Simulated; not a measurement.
## InF3 (R-3c): F_i (6-fold void), q = 0

Aim: the structure, spin and electronic states of F_i (6-fold void) in InF3 (R-3c) with charge 0. The model is a cell of 64 host atoms with 1 F put in.

Main program and level: unnamed code; plane-wave PAW DFT, PBEsol; relaxation and single points of a defect supercell.

## Step 1: The starting structure

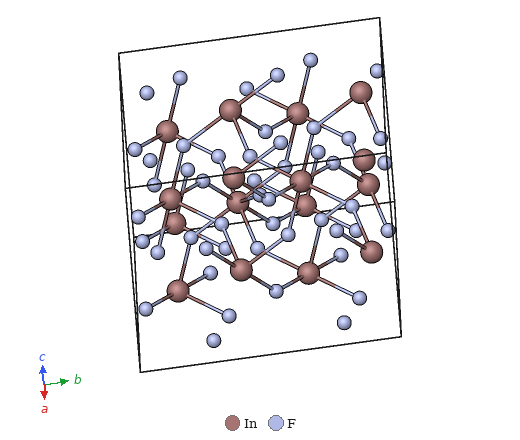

The starting structure, seen slightly off an axis (indium brown, fluorine light blue). Bonds to atoms that aren't drawn are left out.

The cell holds 65 atoms: 16 In and 49 F. Cell: a = 11.500 Å, b = 11.500 Å, c = 11.500 Å, α = 55.9°, β = 55.9°, γ = 55.9°. It derives from InF3 (space group R-3c). Nearest the centre at fractional (0.087, 0.087, 0.087): F65 at 0.00 Å, F38 at 2.15 Å, F13 at 2.15 Å, F23 at 2.15 Å, F24 at 2.31 Å, F35 at 2.31 Å, F12 at 2.31 Å, In1 at 2.53 Å.

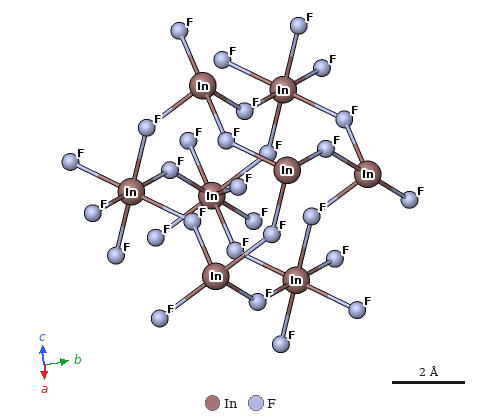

The atoms within 5 Å of the centre.

The host's dielectric constants go in as inputs: (2.34, 2.34, 2.39) for the electrons alone, (6.02, 6.02, 6.89) with the ions, from a response run on this crystal (DFPT, PBEsol) at that run's own cell.

The cell's shortest repeat is 10.8 Å.

The total moment is held at 1 μB.

## Step 2: Relaxing the atoms, PBEsol

Each atom starts 0.05 Å or so off its site in a random direction: a symmetric start keeps its symmetry, and would miss off-centre moves and Jahn–Teller distortions. Forces are taken at one point at (¼, ¼, ¼). The electron count is odd, so at least one spin is unpaired; this run locks the moment at 1 μB.

File q0_M1.relax/input.yaml:

```yaml
crystal:
  lattice:
    - [5.39353936, 3.1139614, 9.66800456]
    - [-5.39353936, 3.1139614, 9.66800456]
    - [0.0, -6.2279228, 9.66800456]
  atoms:
    - { symbol: In, position: [0.0, 0.0, 0.0] }
    - { symbol: In, position: [0.25, 0.25, 0.25] }
    - { symbol: F, position: [0.43667034, 0.125, 0.31332966] }
    - { symbol: F, position: [0.125, 0.31332966, 0.43667034] }
    - { symbol: F, position: [0.18667034, 0.06332966, 0.375] }
    - { symbol: F, position: [0.375, 0.18667034, 0.06332966] }
    - { symbol: F, position: [0.06332966, 0.375, 0.18667034] }
    - { symbol: F, position: [0.31332966, 0.43667034, 0.125] }
    - { symbol: In, position: [0.0, 0.0, 0.5] }
    - { symbol: In, position: [0.25, 0.25, 0.75] }
    - { symbol: F, position: [0.43667034, 0.125, 0.81332966] }
    - { symbol: F, position: [0.125, 0.31332966, 0.93667034] }
    - { symbol: F, position: [0.18667034, 0.06332966, 0.875] }
    - { symbol: F, position: [0.375, 0.18667034, 0.56332966] }
    - { symbol: F, position: [0.06332966, 0.375, 0.68667034] }
    - { symbol: F, position: [0.31332966, 0.43667034, 0.625] }
    - { symbol: In, position: [0.0, 0.5, 0.0] }
    - { symbol: In, position: [0.25, 0.75, 0.25] }
    - { symbol: F, position: [0.43667034, 0.625, 0.31332966] }
    - { symbol: F, position: [0.125, 0.81332966, 0.43667034] }
    - { symbol: F, position: [0.18667034, 0.56332966, 0.375] }
    - { symbol: F, position: [0.375, 0.68667034, 0.06332966] }
    - { symbol: F, position: [0.06332966, 0.875, 0.18667034] }
    - { symbol: F, position: [0.31332966, 0.93667034, 0.125] }
    - { symbol: In, position: [0.0, 0.5, 0.5] }
    - { symbol: In, position: [0.25, 0.75, 0.75] }
    - { symbol: F, position: [0.43667034, 0.625, 0.81332966] }
    - { symbol: F, position: [0.125, 0.81332966, 0.93667034] }
    - { symbol: F, position: [0.18667034, 0.56332966, 0.875] }
    - { symbol: F, position: [0.375, 0.68667034, 0.56332966] }
    - { symbol: F, position: [0.06332966, 0.875, 0.68667034] }
    - { symbol: F, position: [0.31332966, 0.93667034, 0.625] }
    - { symbol: In, position: [0.5, 0.0, 0.0] }
    - { symbol: In, position: [0.75, 0.25, 0.25] }
    - { symbol: F, position: [0.93667034, 0.125, 0.31332966] }
    - { symbol: F, position: [0.625, 0.31332966, 0.43667034] }
    - { symbol: F, position: [0.68667034, 0.06332966, 0.375] }
    - { symbol: F, position: [0.875, 0.18667034, 0.06332966] }
    - { symbol: F, position: [0.56332966, 0.375, 0.18667034] }
    - { symbol: F, position: [0.81332966, 0.43667034, 0.125] }
    - { symbol: In, position: [0.5, 0.0, 0.5] }
    - { symbol: In, position: [0.75, 0.25, 0.75] }
    - { symbol: F, position: [0.93667034, 0.125, 0.81332966] }
    - { symbol: F, position: [0.625, 0.31332966, 0.93667034] }
    - { symbol: F, position: [0.68667034, 0.06332966, 0.875] }
    - { symbol: F, position: [0.875, 0.18667034, 0.56332966] }
    - { symbol: F, position: [0.56332966, 0.375, 0.68667034] }
    - { symbol: F, position: [0.81332966, 0.43667034, 0.625] }
    - { symbol: In, position: [0.5, 0.5, 0.0] }
    - { symbol: In, position: [0.75, 0.75, 0.25] }
    - { symbol: F, position: [0.93667034, 0.625, 0.31332966] }
    - { symbol: F, position: [0.625, 0.81332966, 0.43667034] }
    - { symbol: F, position: [0.68667034, 0.56332966, 0.375] }
    - { symbol: F, position: [0.875, 0.68667034, 0.06332966] }
    - { symbol: F, position: [0.56332966, 0.875, 0.18667034] }
    - { symbol: F, position: [0.81332966, 0.93667034, 0.125] }
    - { symbol: In, position: [0.5, 0.5, 0.5] }
    - { symbol: In, position: [0.75, 0.75, 0.75] }
    - { symbol: F, position: [0.93667034, 0.625, 0.81332966] }
    - { symbol: F, position: [0.625, 0.81332966, 0.93667034] }
    - { symbol: F, position: [0.68667034, 0.56332966, 0.875] }
    - { symbol: F, position: [0.875, 0.68667034, 0.56332966] }
    - { symbol: F, position: [0.56332966, 0.875, 0.68667034] }
    - { symbol: F, position: [0.81332966, 0.93667034, 0.625] }
    - { symbol: F, position: [0.087261, 0.087261, 0.087261] }
  host:
    repeats: [2, 2, 2]
    atoms:
      - { symbol: In, position: [0.0, 0.0, 0.0] }
      - { symbol: In, position: [0.5, 0.5, 0.5] }
      # ... 6 more atoms of the perfect host
basis:
  ecutwfc: 420
  xc_grid: 2
hamiltonian:
  xc: pbesol
kpoints:
  mp_grid: { grid: [1, 1, 1], shift: [0.25, 0.25, 0.25] }
magnetization:
  spin_polarized: true
  initial_magnetization: 1
  spin_locking: { lock_magnetization: hard }
scf:
  occupations: { method: fixed }
  max_iter: 60
output:
  forces: true
  charged_corrections:
    epsilon: [2.34, 2.34, 2.39]
    static_epsilon: [6.02, 6.02, 6.89]
    defect_position: [0.087261, 0.087261, 0.087261]
relax:
  f_tol: 0.02
  max_steps: 80
  random_displacement: { amplitude: 0.05, seed: 853 }
checkpoint:
  write: "../q0_M1.relax.run"
  compress: false
  write_wavefunctions: true
  write_every: 100000
```

Run with:

```
$ dft run input.yaml --threads 4 --pin off --max-ram 7536MiB --backend cpu --events-out ev --progress --plain --runs-dir out
```

Numbers of over 12 decimals in the logs are rounded to 6 here.

The program printed:

```text
[... repeated set-up lines and file paths are left out, and long positions are rounded to six places ...]
Engine: dft, aarch64-unknown-linux-gnu
Pseudopotentials: kind: paw
Pseudopotential: In, paw, valence charge 13, recommended cutoff 420 eV (normal), In.paw
Pseudopotential: F, paw, valence charge 7, recommended cutoff 420 eV (normal), F.paw
Functional definition: PBEsol
  exchange = pbesol_x
  correlation = pbesol_c
Crystal: 65 atoms, lattice volume = 974.261 Å³
Basis set: ecut = 420 eV, 19017 PW (Γ), exchange–correlation on 160×160×160 points (8 copies of the dense FFT grid, shifted against one another)
Bands: 341, of which v1, the nominal top of the filled ones, is band 276 counted from 1 (275 counted from 0)
Symmetry: 1 space group operations
k-points: 1
Non-local potential: In, projectors of the file, l = 0: 2, l = 1: 2, l = 2: 2, l = 3: 2
Non-local potential: F, projectors of the file, l = 0: 2, l = 1: 2, l = 2: 1
PAW form: soft (Blöchl's): semilocal exchange-correlation on the pseudo side does not see the compensation charge
PAW frozen core: In, regenerated for the run's functional, and the local potential with it (the file was generated under x = pbe(κ = 0.804, μ = 0.219515), c = pbe(β = 0.066725))
PAW frozen core: F, regenerated for the run's functional, and the local potential with it (the file was generated under x = pbe(κ = 0.804, μ = 0.219515), c = pbe(β = 0.066725))
PAW one-centre angular grid: In, 590 points (default); XC on 64 Gauss nodes
PAW one-centre angular grid: F, 110 points (default); XC on 64 Gauss nodes
Initial density: superposition of atomic densities (chi_scale 0.1, normalization cell, long waves kept (reshape's long-wave potential 0.30 eV rms))
Starting moments: Σ|m| = 1 μB on 65 of 65 sites
Initial wavefunctions: pseudopotential atomic-orbital guess
Functional: x = pbesol(κ = 0.804, μ = 0.123457), c = pbesol(β = 0.046)
SCF iter   1: F=—  HF=-127683.823863 eV  |F-HF|=—  |Δ(HF+E_count)|=         —  Δρ=6.88e-2 (↑5.98e-2 ↓6.88e-2)  dr2=1.49e2  dr2_m=1.25e0  M=1.000 μB ∫|m|=1.070 μB  β_m=0.30  ethr=3.10e-3  ⟨swp⟩=5.0  Hψ=2038  notcnv=0  defer=126
preconditioner: auto → Resta (q_TF=auto, 2.481 Å⁻¹)  ε∞=3.3  [insulator: Δε(μ)=0.042 eV  Ē_g=18.562 eV  n_scr=264 (ndim 8)  ℏωp=27.9 eV  f_vac=0.140  ε∞_Penn≈3.3]
spin=Collinear: Resta preconditioning applied to the charge; magnetization (m = ρ↑ − ρ↓) channel mixes plain (no charge-response kernel on spin).
SCF iter   2: F=—  HF=-127661.305112 eV  |F-HF|=—  |Δ(HF+E_count)|=    2.25e1  Δρ=4.06e-2 (↑3.52e-2 ↓4.06e-2)  dr2=4.44e1  dr2_m=4.84e-1  M=1.000 μB ∫|m|=1.070 μB  β_m=0.32  ethr=3.10e-3  ⟨swp⟩=3.0  Hψ=1574  notcnv=0  defer=125
SCF iter   3: F=—  HF=-127652.357971 eV  |F-HF|=—  |Δ(HF+E_count)|=    8.95e0  Δρ=2.43e-2 (↑1.84e-2 ↓2.43e-2)  dr2=1.12e1  dr2_m=8.32e-1  M=1.000 μB ∫|m|=1.115 μB  β_m=0.40  ethr=3.10e-3  ⟨swp⟩=3.5  Hψ=1256  notcnv=0  defer=121
SCF iter   4: F=—  HF=-127648.577254 eV  |F-HF|=—  |Δ(HF+E_count)|=    3.78e0  Δρ=1.37e-2 (↑5.82e-3 ↓1.37e-2)  dr2=2.43e0  dr2_m=3.45e-1  M=1.000 μB ∫|m|=1.107 μB  β_m=0.48  ethr=2.03e-3  ⟨swp⟩=2.0  Hψ=1206  notcnv=0  defer=121
SCF iter   5: F=—  HF=-127647.918292 eV  |F-HF|=—  |Δ(HF+E_count)|=   6.59e-1  Δρ=5.69e-3 (↑2.51e-3 ↓5.69e-3)  dr2=5.14e-1  dr2_m=6.05e-2  M=1.000 μB ∫|m|=1.099 μB  β_m=0.50  ethr=4.40e-4  ⟨swp⟩=2.0  Hψ=1197  notcnv=0  defer=127
SCF iter   6: F=—  HF=-127647.848535 eV  |F-HF|=—  |Δ(HF+E_count)|=   6.98e-2  Δρ=5.33e-3 (↑1.35e-3 ↓5.33e-3)  dr2=2.19e-1  dr2_m=5.84e-2  M=1.000 μB ∫|m|=1.100 μB  β_m=0.54  ethr=9.32e-5  ⟨swp⟩=2.0  Hψ=983  notcnv=0  defer=127
SCF iter   7: F=—  HF=-127647.841616 eV  |F-HF|=—  |Δ(HF+E_count)|=   6.92e-3  Δρ=1.69e-3 (↑9.87e-4 ↓1.69e-3)  dr2=5.86e-2  dr2_m=5.64e-3  M=1.000 μB ∫|m|=1.095 μB  β_m=0.55  ethr=3.97e-5  ⟨swp⟩=2.0  Hψ=1035  notcnv=0  defer=127
SCF iter   8: F=—  HF=-127647.843412 eV  |F-HF|=—  |Δ(HF+E_count)|=   1.80e-3  Δρ=1.22e-3 (↑3.34e-4 ↓1.22e-3)  dr2=1.37e-2  dr2_m=3.16e-3  M=1.000 μB ∫|m|=1.094 μB  β_m=0.61  ethr=1.06e-5  ⟨swp⟩=2.5  Hψ=1205  notcnv=0  defer=127
SCF iter   9: F=—  HF=-127647.845007 eV  |F-HF|=—  |Δ(HF+E_count)|=   1.59e-3  Δρ=4.24e-4 (↑2.52e-4 ↓4.24e-4)  dr2=2.89e-3  dr2_m=2.06e-4  M=1.000 μB ∫|m|=1.094 μB  β_m=0.56  ethr=2.50e-6  ⟨swp⟩=2.0  Hψ=1098  notcnv=0  defer=127
SCF iter  10: F=—  HF=-127647.844803 eV  |F-HF|=—  |Δ(HF+E_count)|=   2.04e-4  Δρ=1.64e-4 (↑8.16e-5 ↓1.64e-4)  dr2=3.84e-4  dr2_m=5.34e-5  M=1.000 μB ∫|m|=1.094 μB  β_m=0.59  ethr=5.25e-7  ⟨swp⟩=2.0  Hψ=1096  notcnv=0  defer=127
SCF iter  11: F=—  HF=-127647.844997 eV  |F-HF|=—  |Δ(HF+E_count)|=   1.94e-4  Δρ=8.11e-5 (↑3.92e-5 ↓8.11e-5)  dr2=6.46e-5  dr2_m=1.42e-5  M=1.000 μB ∫|m|=1.094 μB  β_m=0.68  ethr=6.97e-8  ⟨swp⟩=2.0  Hψ=1109  notcnv=0  defer=127
SCF iter  12: F=—  HF=-127647.845052 eV  |F-HF|=—  |Δ(HF+E_count)|=   5.55e-5  Δρ=5.47e-5 (↑2.17e-5 ↓5.47e-5)  dr2=2.15e-5  dr2_m=5.92e-6  M=1.000 μB ∫|m|=1.094 μB  β_m=0.66  ethr=1.17e-8  ⟨swp⟩=2.0  Hψ=1094  notcnv=0  defer=127
SCF iter  13: F=—  HF=-127647.845060 eV  |F-HF|=—  |Δ(HF+E_count)|=   7.87e-6  Δρ=5.13e-5 (↑7.62e-6 ↓5.13e-5)  dr2=1.03e-5  dr2_m=5.90e-6  M=1.000 μB ∫|m|=1.094 μB  β_m=0.76  ethr=1.81e-9  ⟨swp⟩=4.0  Hψ=1754  notcnv=0
[...]
relax step   9: F+E_penalty+E_count = -127649.65442559 eV  Δ(F+E_penalty+E_count) = -7.133e-2 eV  max|allowed force component| = 2.415e-1 eV/Å  Δτ_max = 0.1950 Å  (7 SCF iters, dr2 threshold 8.55e-5 eV, accepted)
relax step  10: F+E_penalty+E_count = -127649.71007552 eV  Δ(F+E_penalty+E_count) = -5.565e-2 eV  max|allowed force component| = 2.652e-1 eV/Å  Δτ_max = 0.1903 Å  (7 SCF iters, dr2 threshold 3.98e-5 eV, accepted)
relax step  11: F+E_penalty+E_count = -127649.75535652 eV  Δ(F+E_penalty+E_count) = -4.528e-2 eV  max|allowed force component| = 2.720e-1 eV/Å  Δτ_max = 0.2000 Å  (7 SCF iters, dr2 threshold 4.80e-5 eV, accepted)
relax step  12: F+E_penalty+E_count = -127649.77101744 eV  Δ(F+E_penalty+E_count) = -1.566e-2 eV  max|allowed force component| = 3.607e-1 eV/Å  Δτ_max = 0.1937 Å  (7 SCF iters, dr2 threshold 7.40e-5 eV, accepted)
relax step  13: F+E_penalty+E_count = -127649.78712755 eV  Δ(F+E_penalty+E_count) = -1.611e-2 eV  max|allowed force component| = 1.745e-1 eV/Å  Δτ_max = 0.2000 Å  (7 SCF iters, dr2 threshold 1.00e-4 eV, accepted)
relax step  14: F+E_penalty+E_count = -127649.79881178 eV  Δ(F+E_penalty+E_count) = -1.168e-2 eV  max|allowed force component| = 2.161e-1 eV/Å  Δτ_max = 0.0644 Å  (8 SCF iters, dr2 threshold 7.12e-6 eV, accepted)
relax step  15: F+E_penalty+E_count = -127649.80464553 eV  Δ(F+E_penalty+E_count) = -5.834e-3 eV  max|allowed force component| = 6.822e-2 eV/Å  Δτ_max = 0.0643 Å  (6 SCF iters, dr2 threshold 1.09e-5 eV, accepted)
relax step  16: F+E_penalty+E_count = -127649.80381581 eV  Δ(F+E_penalty+E_count) = +8.297e-4 eV  max|allowed force component| = 5.630e-2 eV/Å  Δτ_max = 0.0755 Å  (8 SCF iters, dr2 threshold 4.64e-7 eV, rejected (line search))
relax step  17: F+E_penalty+E_count = -127649.80599170 eV  Δ(F+E_penalty+E_count) = -1.346e-3 eV  max|allowed force component| = 2.150e-2 eV/Å  Δτ_max = 0.0271 Å  (9 SCF iters, accepted)
[...]
relax step  18: F+E_penalty+E_count = -127649.80620616 eV  Δ(F+E_penalty+E_count) = -2.145e-4 eV  max|allowed force component| = 5.606e-3 eV/Å  Δτ_max = 0.0108 Å  (7 SCF iters, accepted)
NSCF: frozen V_eff on 1 k-points
the band table was solved once a step of the walk had ended and its energy, with any forces and stress, was formed, with the checks that follow a solve (2783 applications of the Hamiltonian). They found nothing against the state; [...]
SCF converged after 7 iterations
Stability checked in part: among states of this total moment the steps that led to this state did not find it unstable. No probe was made; neither looks for a lower state of another moment (fixed_total_moment; see scf.lower_state_search)
Magnetization: 1.0000 μB (276.0000 up, 275.0000 down)
Absolute magnetization: 1.1189 μB (∫|ρ↑−ρ↓|, with the PAW one-centre terms)
Spin contamination: 0.0027 ħ² per cell (⟨S²⟩ above its minimum at these occupations)
Per-site moments (μB) at R_I (Å): [(-0.00129967, 0.857201), (-1.4341150539717063e-6, 0.857919), (-2.7591548604299884e-5, 0.857693), [... 62 left out ...]
Free energy (F): -127649.806206 eV
Harris-Foulkes:  -127649.806206 eV  (|F-HF|=4.45e-9)
Internal energy: -127649.806206 eV  (E = F + TS)
E sigma→0 (E₀):  -127649.806206 eV
Fermi energy:    1.129276 (↑ 1.123973, ↓ 1.129276) eV
--- Per-component energies (eV) ---
  E_band       = -3417.898120
  E_kinetic    = 14003.542449
  E_local      = -53373.118953  (includes V_loc(G=0)·N_el)
  E_nonlocal   = 9606.582523
  E_hartree    = 20550.703292
  E_xc         = -7197.645908
  E_vxc        = -6481.883164  (∫ρ·V_xc dr)
  E_paw        = -74970.960663  (= ΣΔE_a)
  E_vpaw       = -8274.526361  (= ΣTr[D̂ρ^β])
  E_aug_tail   = 0.100294  (compensation charges beyond the density's cutoff)
  E_ewald      = -36274.863369
  E_core_change = 5.854129  (= ΣΔE_core)
  E_smearing   = -0.000000  (= −TS)
  E_closure    = -0.000000  (closes the sum)
  Σ components = -127649.806206   (vs F -127649.806206, Δ=0.00e0)
--- Forces (eV/Å), atoms counted from 1 ---
  atom   1  In     0.00321247    -0.00156181    -0.00377892
  atom   2  In    -0.00075988     0.00023030     0.00207493
  [... 7 atoms left out ...]
  atom  10  In    -0.00105193     0.00349261     0.00216606
  [... 1 atom left out ...]
  atom  12  F     -0.00034691    -0.00187603    -0.00117742
  atom  13  F     -0.00179180    -0.00388168    -0.00008249
  [... 9 atoms left out ...]
  atom  23  F     -0.00363180     0.00189351    -0.00206290
  atom  24  F     -0.00102083    -0.00127815    -0.00045429
  [... 9 atoms left out ...]
  atom  34  In    -0.00560614    -0.00113968    -0.00102241
  atom  35  F     -0.00156898     0.00239603    -0.00430166
  [... 2 atoms left out ...]
  atom  38  F     -0.00340597    -0.00322283    -0.00389723
  [... 26 atoms left out ...]
  atom  65  F      0.00133638     0.00100579     0.00485175
  max |Σ_I F_I| component: 8.73e-5 eV/Å
--- Band table (eV) ---
  k-point 0 ↑: bands = ["-20.3066", "-19.2581", "-19.1217", "-19.0006", [... 333 left out ...] "14.8199", "14.9590", "15.0522", "15.0996"]
  k-point 0 ↓: bands = ["-19.5773", "-19.1366", "-19.0565", "-18.9972", [... 333 left out ...] "14.8235", "14.9642", "15.0526", "15.1009"]
--- Relaxed structure (18 steps of the walk, 17 accepted, 0 SCFs on fresh bases) ---
  F+E_penalty+E_count = -127649.80620616 eV   max|allowed force component| = 5.606e-3 eV/Å
  atoms:
    - { symbol: In, position: [0.002293, 0.002193, -0.002178] }
    - { symbol: In, position: [0.251011, 0.248658, 0.251495] }
    [... 7 atoms left out ...]
    - { symbol: In, position: [0.256509, 0.247137, 0.747236] }
    [... 1 atom left out ...]
    - { symbol: F, position: [0.139585, 0.314441, 0.930228] }
    - { symbol: F, position: [0.193135, 0.061112, 0.863516] }
    [... 9 atoms left out ...]
    - { symbol: F, position: [0.067115, 0.860726, 0.185460] }
    - { symbol: F, position: [0.311926, 0.937580, 0.124743] }
    [... 9 atoms left out ...]
    - { symbol: In, position: [0.750203, 0.254441, 0.246136] }
    - { symbol: F, position: [0.923722, 0.137486, 0.328978] }
    [... 2 atoms left out ...]
    - { symbol: F, position: [0.793457, 0.220421, 0.033740] }
    [... 26 atoms left out ...]
    - { symbol: F, position: [-0.038379, 0.154628, 0.087014] }
```

Elapsed: 12 min, on 4 threads of Arm Neoverse V1, shared host; peak memory 3.7 GiB.

Step by step:

```tsv
step	energy less that of the first step (eV)	largest force component (eV/Å)
1	0.0000	1.7965
2	-1.2869	0.6260
3	-1.5519	0.2835
4	-1.6078	0.1286
5	-1.6203	0.0839
6	-1.6460	0.1691
7	-1.6815	0.2493
8	-1.7380	0.2924
9	-1.8094	0.2415
10	-1.8650	0.2652
11	-1.9103	0.2720
12	-1.9260	0.3607
13	-1.9421	0.1745
14	-1.9538	0.2161
15	-1.9596	0.0682
16	-1.9588	0.0563
17	-1.9609	0.0215
18	-1.9611	0.0056
```

Relaxation step 16 was tried and not accepted.

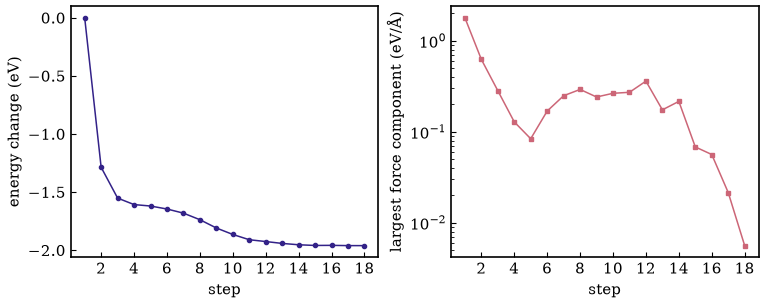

Energy and largest force along the relaxation.

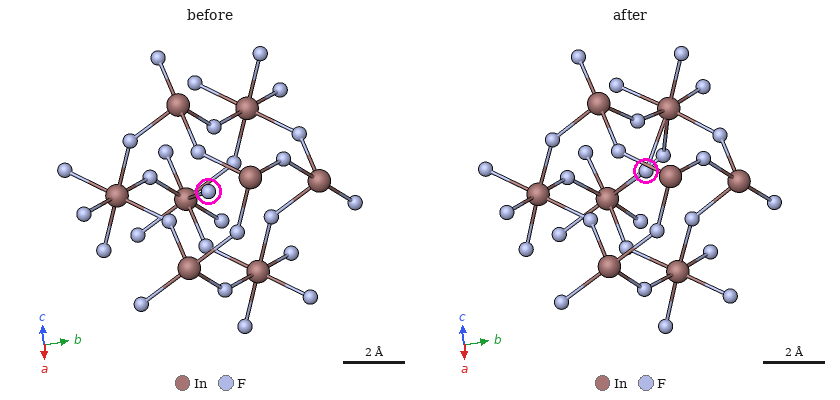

Before and after: the atoms that start within 5 Å of the centre. F65, which moves most, is ringed if it is among them.

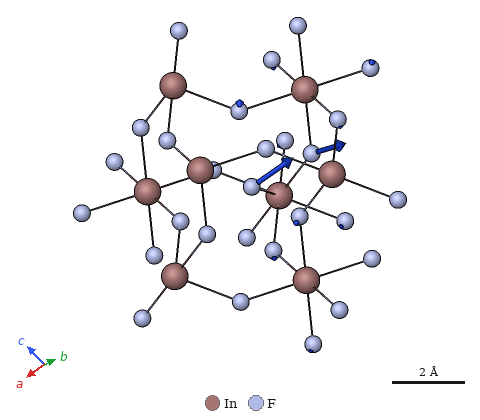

Displacements in the relaxation from the typed sites near the centre, exaggerated, the mean shift taken out; the longest in the cell stands for 1.19 Å.

The atoms that moved most (Å, from the sites as typed, ahead of the random displacement, the mean shift of all atoms taken out):

```tsv
atom	dx	dy	dz	length
F65	-1.031	-0.182	-0.562	1.188
F38	-0.612	0.034	-0.744	0.964
F35	-0.127	-0.100	0.151	0.221
F23	0.108	-0.027	-0.109	0.156
F12	0.083	0.087	0.093	0.152
F39	-0.091	-0.038	0.105	0.145
F13	0.057	0.083	-0.066	0.121
F44	-0.055	-0.059	-0.063	0.103
```

The largest force component ends at 0.0056 eV/Å, within the tolerance of 0.02 eV/Å. The energy fell by 1.96 eV, counted from the randomly displaced start.

Neighbours of F65 at the end:

```tsv
atom	distance (Å)
F38	1.964
In34	2.196
In1	2.214
F35	2.469
F23	2.615
F13	2.660
F12	2.681
F40	2.838
```

[end of part 1 of 2]

[Logs are printed without paths, hosts, clocks, repeated set-up lines and the standing remarks that a program may print on its own settings, such as how far it seeks lower states.]

[Hosts, paths, dates, database ids (printed as entryN), source tags and the programs' standing remarks are cut or masked in the printed files.]

[A defect's name tells the site on which it was built; relaxed atoms can leave that site.]

[For some hosts the program warned that the k-mesh of the response run may be too coarse for force constants and the static dielectric constant; such warnings are not shown here.]
